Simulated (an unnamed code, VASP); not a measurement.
## CdSe in two plane-wave programs

Wanted: the spread between two codes on one cell, functional and k mesh.

Program: the unnamed code. Level of theory: plane waves, with VASP 6.6.1 beside it; single point at LDA and band structure at LDA. Results are calculated unless marked as measured.

## (1) Set-up

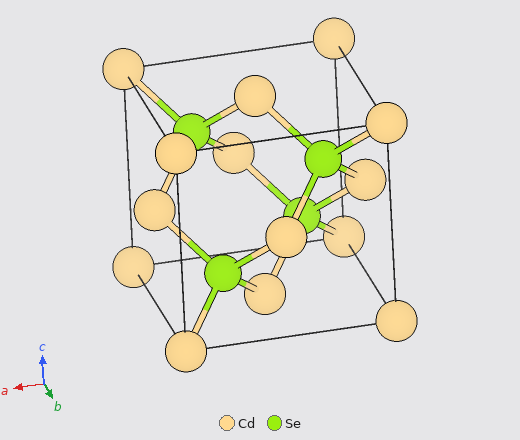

The cell as given, from a free direction (cadmium orange, selenium green). This picture shows the conventional cell, with its axes. Bonds to atoms that aren't drawn are left out. Some periodic images of atoms are drawn too.

Coordinates:

```xyz
2
Lattice="0.0000 3.0703 3.0703 3.0703 0.0000 3.0703 3.0703 3.0703 0.0000" Properties=species:S:1:pos:R:3 pbc="T T T"
Cd    0.0000    0.0000    0.0000
Se    4.6054    4.6054    4.6054
```

## (2) VASP: single point, LDA

With cell and atoms fixed, the geometry can't cause a difference; cores, projectors, grids and the points listed under the comparison can.

Lines of VASP's logs that name or quote its potential files are left out.

The input, INCAR:

```
SYSTEM = CdSe
PREC = Accurate
ENCUT = 400
EDIFF = 1E-06
NELM = 100
ISMEAR = -1
SIGMA = 0.05
LREAL = .FALSE.
ALGO = Normal
GGA = CA
NBANDS = 15
LORBIT = 11
LWAVE = .FALSE.
LCHARG = .FALSE.
KPAR = 2
ISIF = 2
```

The input, POSCAR:

```
CdSe
1.0
    0.0000000000      3.0702711986      3.0702711986
    3.0702711986      0.0000000000      3.0702711986
    3.0702711986      3.0702711986      0.0000000000
Cd Se
1 1
Direct
    0.0000000000      0.0000000000      0.0000000000
    0.7500000000      0.7500000000      0.7500000000
```

The input, KPOINTS:

```
Automatic mesh
0
Gamma
6 6 6
0 0 0
```

PAW data sets: Cd and Se (LDA family, release 64).

Launch:

```sh
mpirun -np 2 vasp_std
```

Numbers of over 12 decimals in the logs are rounded to 6 here.

Log:

```text
[banner, memory and clock lines left out]
running    2 mpi-ranks, on    1 nodes
 distrk:  each k-point on    1 cores,    2 groups
 distr:  one band on    1 cores,    1 groups

 POSCAR found type information on POSCAR CdSe
 POSCAR found :  2 types and       2 ions
 LDA part: xc-table for (Slater(with rela. corr.)+CA(PZ))
 , standard interpolation
 POSCAR, INCAR and KPOINTS ok, starting setup
 FFT: planning ... GRIDC
 FFT: planning ... GRID_SOFT
 FFT: planning ... GRID
 WAVECAR not read
 entering main loop
       N       E                     dE             d eps       ncg     rms          rms(c)
DAV:   1     0.912833377555E+02    0.91283E+02   -0.76589E+03   496   0.877E+02
DAV:   2    -0.382075824244E+01   -0.95104E+02   -0.91634E+02   571   0.242E+02
DAV:   3    -0.708860600694E+01   -0.32678E+01   -0.32631E+01   564   0.466E+01
DAV:   4    -0.710242451882E+01   -0.13819E-01   -0.13818E-01   606   0.292E+00
DAV:   5    -0.710251587548E+01   -0.91357E-04   -0.91357E-04   599   0.209E-01    0.588E+00
DAV:   6    -0.675503342656E+01    0.34748E+00   -0.55091E-01   676   0.942E+00    0.467E+00
DAV:   7    -0.672820264021E+01    0.26831E-01   -0.11576E-01   543   0.246E+00    0.203E+00
DAV:   8    -0.672476190003E+01    0.34407E-02   -0.11730E-02   536   0.140E+00    0.201E-01
DAV:   9    -0.672446613707E+01    0.29576E-03   -0.13818E-03   606   0.519E-01    0.414E-02
DAV:  10    -0.672445103292E+01    0.15104E-04   -0.13520E-04   536   0.166E-01    0.353E-02
DAV:  11    -0.672445631598E+01   -0.52831E-05   -0.17714E-05   543   0.362E-02    0.136E-02
DAV:  12    -0.672445586004E+01    0.45594E-06   -0.14998E-06   394   0.177E-02
   1 F= -.67244559E+01 E0= -.67242897E+01  d E =-.332291E-03
```

Parts of OUTCAR (step 2):

```text
ion  position               nearest neighbor table
   1  0.000  0.000  0.000-   2 2.66   2 2.66   2 2.66   2 2.66
   2  0.750  0.750  0.750-   1 2.66   1 2.66   1 2.66   1 2.66

  LATTYP: Found a face centered cubic cell.
 ALAT       =     6.1405423972

 Subroutine GETGRP returns: Found 24 space group operations
 (whereof 24 operations were pure point group operations)

The static configuration has the point symmetry T_d .

 Found     16 irreducible k-points:

   k-points           NKPTS =     16   k-points in BZ     NKDIM =     16   number of bands    NBANDS=     15

   dimension x,y,z NGX =    28 NGY =   28 NGZ =   28
   dimension x,y,z NGXF=    56 NGYF=   56 NGZF=   56

   ENCUT  =  400.0 eV  29.40 Ry    5.42 a.u.   7.08  7.08  7.08*2*pi/ulx,y,z

   NELECT =      18.0000    total number of electrons

 k-points in reciprocal lattice and weights: Automatic mesh
   0.00000000  0.00000000  0.00000000       0.005
   0.16666667  0.00000000  0.00000000       0.037
   0.33333333  0.00000000  0.00000000       0.037
   0.50000000  0.00000000  0.00000000       0.019
   0.16666667  0.16666667  0.00000000       0.028
   0.33333333  0.16666667  0.00000000       0.111
   0.50000000  0.16666667  0.00000000       0.111
  -0.33333333  0.16666667  0.00000000       0.111
  -0.16666667  0.16666667  0.00000000       0.056
[...]
-0.33333333  0.33333333  0.16666667       0.111
  -0.33333333  0.50000000  0.16666667       0.056

 average (electrostatic) potential at core
       1 -40.9036       2 -62.8942

 E-fermi :   0.7680

 k-point     1 :       0.0000    0.0000    0.0000
  band No.  band energies     occupation
    ...
      5      -6.9214      2.00000
      6      -6.9214      2.00000
      7       0.5862      1.94863
      8       0.5862      1.94863
      9       0.5862      1.94863
     10       0.8869      0.16970
     11       6.3757      0.00000
     12       6.3757      0.00000
     13       6.3757      0.00000
     14       9.9595      0.00000
    ...

 k-point     2 :       0.1667    0.0000    0.0000
  band No.  band energies     occupation
    ...
      5      -6.9222      2.00000
      6      -6.9222      2.00000
      7      -1.1661      2.00000
      8       0.3832      1.99909
      9       0.3832      1.99909
     10       2.2624      0.00000
     11       6.1020      0.00000
     12       6.6904      0.00000
     13       6.6904      0.00000
     14      10.5901      0.00000
    ...

 k-point     3 :       0.3333    0.0000    0.0000
  band No.  band energies     occupation
    ...
      5      -6.9127      2.00000
      6      -6.9065      2.00000
      7      -2.9076      2.00000
      8       0.0249      2.00000
      9       0.0249      2.00000
     10       2.7530      0.00000
     11       6.8910      0.00000
     12       6.9405      0.00000
     13       6.9405      0.00000
     14      10.1264      0.00000
    ...

  Total       -1.1752998     -1.1752998     -1.1752998     -0.0000000     -0.0000000      0.0000000
  in kB      -32.5311221    -32.5311221    -32.5311221     -0.0000000     -0.0000000      0.0000000
  external PRESSURE =     -32.5311221 kB  Pullay stress =       0.0000000 kB

  energy-cutoff  :      400.00
  volume of cell :       57.88
      direct lattice vectors                 reciprocal lattice vectors
     0.000000000  3.070271199  3.070271199    -0.162852063  0.162852063  0.162852063
     3.070271199  0.000000000  3.070271199     0.162852063 -0.162852063  0.162852063
     3.070271199  3.070271199  0.000000000     0.162852063  0.162852063 -0.162852063

 POSITION                                       TOTAL-FORCE (eV/Angst)
 -----------------------------------------------------------------------------------
      0.00000      0.00000      0.00000        -0.000000     -0.000000     -0.000000
      4.60541      4.60541      4.60541         0.000000      0.000000      0.000000
 -----------------------------------------------------------------------------------
    total drift:                                0.000000      0.000000      0.000000

  FREE ENERGIE OF THE ION-ELECTRON SYSTEM (eV)
  ---------------------------------------------------
  free  energy   TOTEN  =        -6.7244558600 eV

  energy  without entropy=       -6.7241235689  energy(sigma->0) =       -6.72428971

 total charge
# of ion       s       p       d       tot
------------------------------------------
    1        0.454   0.303   9.539  10.297
    2        1.451   2.361   0.021   3.832
--------------------------------------------------
tot          1.905   2.664   9.560  14.129

[... 3 further parts left out ...]
```

The run ends at a pressure of -3.25 GPa.

## (3) the unnamed code: single point, LDA

The unnamed code runs on its default PAW (the set named soft_2) files.

The same cell, functional (in two slightly different forms), mesh and smearing now go to the unnamed code, which takes its cutoff from its data sets.

The input, input.yaml:

```yaml
crystal:
  lattice:
    - [0.0, 3.0702711986, 3.0702711986]
    - [3.0702711986, 0.0, 3.0702711986]
    - [3.0702711986, 3.0702711986, 0.0]
  atoms:
    - { symbol: Cd, position: [0.0, 0.0, 0.0] }
    - { symbol: Se, position: [0.75, 0.75, 0.75] }
hamiltonian:
  xc: lda
  pseudopotentials: { kind: paw }
kpoints:
  mp_grid: { grid: [6, 6, 6] }
scf:
  occupations: { method: fermi_dirac, width: 0.05 }
  n_extra_bands: 4
output:
  forces: true
  stress: true
  eigenvalues: true
```

Launch:

```sh
dft run input.yaml --threads 2 --pin off --max-ram 4608MiB --backend cpu --events-out ev --progress --plain --runs-dir out
```

Log:

```text
scf.n_extra_bands = 4 over 18 filled bands (N_el = 36.0): the run solves 22 bands
Engine: dft, aarch64-unknown-linux-gnu
Pseudopotentials: kind: paw
Pseudopotential: Cd, paw, valence charge 20, recommended cutoff 420 eV (normal), Cd.paw
Pseudopotential: Se, paw, valence charge 16, recommended cutoff 420 eV (normal), Se.paw
Functional definition: SPW92
  exchange = slater_x
  correlation = pw_c
Crystal: 2 atoms, lattice volume = 57.884 Å³
Basis set: ecut = 420 eV, 1139 PW (Γ)
Bands: 22, of which v1, the nominal top of the filled ones, is band 18 counted from 1 (17 counted from 0)
Symmetry: 24 space group operations
Space group: F-43m (ITA 216), of the structure as read, at distance tolerance 3.9e-5 Å
k-points: 16 of 216 (time reversal used)
Non-local potential: Cd, projectors of the file, l = 0: 3, l = 1: 2, l = 2: 2, l = 3: 1
Non-local potential: Se, projectors of the file, l = 0: 2, l = 1: 2, l = 2: 3, l = 3: 1
PAW form: soft (Blöchl's): semilocal exchange-correlation on the pseudo side does not see the compensation charge
PAW frozen core: Cd, regenerated for the run's functional, and the local potential with it (the file was generated under x = pbe(κ = 0.804, μ = 0.219515), c = pbe(β = 0.066725))
PAW frozen core: Se, regenerated for the run's functional, and the local potential with it (the file was generated under x = pbe(κ = 0.804, μ = 0.219515), c = pbe(β = 0.066725))
PAW one-centre angular grid: Cd, 590 points (default); XC on 64 Gauss nodes
PAW one-centre angular grid: Se, 590 points (default); XC on 64 Gauss nodes
Initial density: superposition of atomic densities (neutral atoms: chi_scale 0, normalization atom), corrected by the library's trained network
Initial wavefunctions: pseudopotential atomic-orbital guess
Functional: x = slater, c = lda
SCF iter   1: F=—  HF=-13502.199536 eV  |F-HF|=—  |Δ(HF+E_count)|=         —  Δρ=7.11e-3  dr2=2.38e-2  ethr=1.77e-3  ⟨swp⟩=5.9  Hψ=1508  notcnv=0
preconditioner: auto → none  [insulator: Δε(μ)=0.210 eV  Ē_g=11.811 eV  σ=0.050 eV  W_gap=0.75  n_scr=14 (ndim 8)  ℏωp=20.7 eV  f_vac=0.215  D(μ)=0.06/eV (n_scr^D=0)  ε∞_Penn≈4.1]
SCF iter   2: F=—  HF=-13502.192493 eV  |F-HF|=—  |Δ(HF+E_count)|=   7.04e-3  Δρ=2.43e-3  dr2=1.47e-3  ethr=6.60e-5  ⟨swp⟩=2.0  Hψ=672  notcnv=0
SCF iter   3: F=—  HF=-13502.192199 eV  |F-HF|=—  |Δ(HF+E_count)|=   2.94e-4  Δρ=1.11e-3  dr2=3.08e-4  ethr=4.09e-6  ⟨swp⟩=2.1  Hψ=450  notcnv=0
SCF iter   4: F=—  HF=-13502.192164 eV  |F-HF|=—  |Δ(HF+E_count)|=   3.44e-5  Δρ=2.35e-4  dr2=4.27e-5  ethr=8.56e-7  ⟨swp⟩=2.0  Hψ=481  notcnv=0
SCF iter   5: F=—  HF=-13502.192144 eV  |F-HF|=—  |Δ(HF+E_count)|=   2.01e-5  Δρ=2.39e-5  dr2=3.13e-7  ethr=1.19e-7  ⟨swp⟩=2.0  Hψ=481  notcnv=0
SCF iter   6: F=-13502.192144 eV  HF=-13502.192144 eV  |F-HF|=2.52e-9  |Δ(HF+E_count)|=   3.59e-8  Δρ=6.30e-6  dr2=1.46e-8  ethr=2.78e-10  ⟨swp⟩=5.0  Hψ=1481  notcnv=0
SCF 1 converged in 6 iterations: F = -13502.192144 eV  dr2 = 1.46e-8
  greatest PAW one-centre occupation: 1.000 electrons in one spin orbital (limit 2), on the Cd atom at site 0 (counted from 0), in its partial waves of l = 0
SCF converged after 6 iterations
Free energy (F): -13502.192144 eV
Harris-Foulkes:  -13502.192144 eV  (|F-HF|=2.52e-9)
Internal energy: -13502.191735 eV  (E = F + TS)
E sigma→0 (E₀):  -13502.191939 eV
Entropy (-TS):   -0.000410 eV (-0.205 meV/atom)
Fermi energy:    6.919666 eV
--- Per-component energies (eV) ---
  E_band       = -915.308078
  E_kinetic    = 623.588612
  E_local      = -6455.097036  (includes V_loc(G=0)·N_el)
  E_nonlocal   = -548.176830
  E_hartree    = 3055.898857
  E_xc         = -278.440098
  E_vxc        = -319.027111  (∫ρ·V_xc dr)
  E_paw        = -5774.662185  (= ΣΔE_a)
  E_vpaw       = -328.395842  (= ΣTr[D̂ρ^β])
  E_aug_tail   = -0.000633  (compensation charges beyond the density's cutoff)
  E_ewald      = -4128.286353
  E_core_change = 2.983931  (= ΣΔE_core)
  E_smearing   = -0.000410  (= −TS)
  E_closure    = -0.000000  (closes the sum)
  Σ components = -13502.192144   (vs F -13502.192144, Δ=0.00e0)
--- Forces (eV/Å), atoms counted from 1 ---
  atom   1  Cd    -0.00000000     0.00000000     0.00000000
  atom   2  Se     0.00000000    -0.00000000     0.00000000
  max |Σ_I F_I| component: 1.11e-16 eV/Å
--- Stress (GPa, compression-positive) ---
       -3.245647       0.000000      -0.000000
       -0.000000      -3.245647       0.000000
       -0.000000       0.000000      -3.245647
  P = ⅓ Tr σ = -3.2456 GPa (-32.456 kbar)
--- Band table (eV; the first three rows and the last of 16) ---
  k-point 0: bands = [... 14 lower, -0.7373, 6.7521, 6.7521, 6.7521, 7.0231, 12.5559, 12.5559, 12.5559]
  k-point 1: bands = [... 14 lower, -0.7382, 4.9956, 6.5500, 6.5500, 8.4067, 12.2665, 12.8693, 12.8693]
  k-point 2: bands = [... 14 lower, -0.7244, 3.2605, 6.1929, 6.1929, 8.9020, 13.0382, 13.1218, 13.1218]
  k-point 15: bands = [... 14 lower, -0.3229, 2.7843, 4.6793, 4.6962, 10.9573, 11.1583, 14.0671, 14.5539]
```

Run time: 1.7 s. Hardware: 2 threads of Arm Neoverse N1, shared host; peak memory 0.29 GiB.

The run ends at a pressure of -3.25 GPa.

## (4) Side by side

Known differences besides the PAW data sets themselves: the two LDA forms differ slightly; the data sets hold 36 valence electrons in the unnamed code (default PAW (the set named soft_2) files) and 18 in VASP; the cutoff is 420 eV in the unnamed code and 400 eV in VASP; the unnamed code makes its cores anew for this functional, VASP keeps those of its LDA data sets. Total energies have different zeros and are not compared.

The two programs side by side:

```tsv
quantity	unnamed code	VASP	difference
pressure (GPa)	-3.25	-3.25	+0.01
gap on the k mesh (eV)	0.271	0.301	-0.030
```

The unnamed code's pressure holds a Pulay correction of 0.02 GPa; VASP's holds none.

## (5) VASP: band structure, LDA

The same path points are solved in both programs, so levels can be compared one by one.

Edit INCAR of step 2 so:

```diff
@@ -10,3 +10,3 @@
 GGA = CA
-NBANDS = 15
+NBANDS = 21
 LORBIT = 11
@@ -15,2 +15 @@
 KPAR = 2
-ISIF = 2
```

The input, POSCAR:

```
CdSe
1.0
    0.0000000000      3.0702711986      3.0702711986
    3.0702711986      0.0000000000      3.0702711986
    3.0702711986      3.0702711986      0.0000000000
Cd Se
1 1
Direct
    0.0098900000     -0.0134000000     -0.0005120000
    0.7523650000      0.7334960000      0.7264960000
```

The input, KPOINTS:

```
Automatic mesh
0
Gamma
7 7 7
0 0 0
```

The input, KPOINTS_OPT:

```
Line mode
16
Line-mode
Reciprocal
  0.00000000   0.00000000   0.00000000 GAMMA
  0.50000000   0.00000000   0.50000000 X

  0.50000000   0.00000000   0.50000000 X
  0.50000000   0.25000000   0.75000000 W

  0.50000000   0.25000000   0.75000000 W
  0.37500000   0.37500000   0.75000000 K

  0.37500000   0.37500000   0.75000000 K
  0.00000000   0.00000000   0.00000000 GAMMA

  0.00000000   0.00000000   0.00000000 GAMMA
  0.50000000   0.50000000   0.50000000 L

  0.50000000   0.50000000   0.50000000 L
  0.62500000   0.25000000   0.62500000 U

  0.62500000   0.25000000   0.62500000 U
  0.50000000   0.25000000   0.75000000 W

  0.50000000   0.25000000   0.75000000 W
  0.50000000   0.50000000   0.50000000 L

  0.50000000   0.50000000   0.50000000 L
  0.37500000   0.37500000   0.75000000 K

  0.62500000   0.25000000   0.62500000 U
  0.50000000   0.00000000   0.50000000 X
```

Launch:

```sh
mpirun -np 2 vasp_std
```

Log:

```text
[... set-up lines as in an earlier step ...]
 entering main loop
       N       E                     dE             d eps       ncg     rms          rms(c)
DAV:   1     0.958644714810E+02    0.95864E+02   -0.73328E+03  7576   0.619E+02
DAV:   2    -0.304774161497E+01   -0.98912E+02   -0.92683E+02  8195   0.188E+02
DAV:   3    -0.706166048206E+01   -0.40139E+01   -0.39926E+01  8764   0.388E+01
DAV:   4    -0.707878769035E+01   -0.17127E-01   -0.17126E-01  8000   0.252E+00
[...]
DAV:  10    -0.669650262606E+01    0.10870E-04   -0.95320E-05  8349   0.110E-01    0.398E-02
DAV:  11    -0.669650841701E+01   -0.57910E-05   -0.17527E-05  8348   0.264E-02    0.167E-02
DAV:  12    -0.669650812389E+01    0.29311E-06   -0.55273E-07  5567   0.824E-03
   1 F= -.66965081E+01 E0= -.66964011E+01  d E =-.214068E-03
 Start KPOINTS_OPT (optional k-point list driver)
k-point batch [1-160\160]
       N       E                     dE             ncg
DAV:   1     0.482414892764E+03   -0.70558E+05     7000
DAV:   2    -0.152221750724E+05   -0.15705E+05     7748
DAV:   3    -0.158428033189E+05   -0.62063E+03     8116
DAV:   4    -0.158453344280E+05   -0.25311E+01     7673
DAV:   5    -0.158453480281E+05   -0.13600E-01     8151
DAV:   6    -0.158453481658E+05   -0.13768E-03     7721
DAV:   7    -0.158453481674E+05   -0.15537E-05     6497
DAV:   8    -0.158453481675E+05   -0.17168E-06     5450
```

(Continued in part 2 of 2.)

[Lines on the potential files, build, host, timing and source positions are cut from VASP's logs without a mark.]

[Logs are printed without paths, hosts, clocks, repeated set-up lines and the standing remarks that a program may print on its own settings, such as how far it seeks lower states.]

[Hosts, paths, dates, database ids (printed as entryN), source tags and the programs' standing remarks are cut or masked in the printed files.]
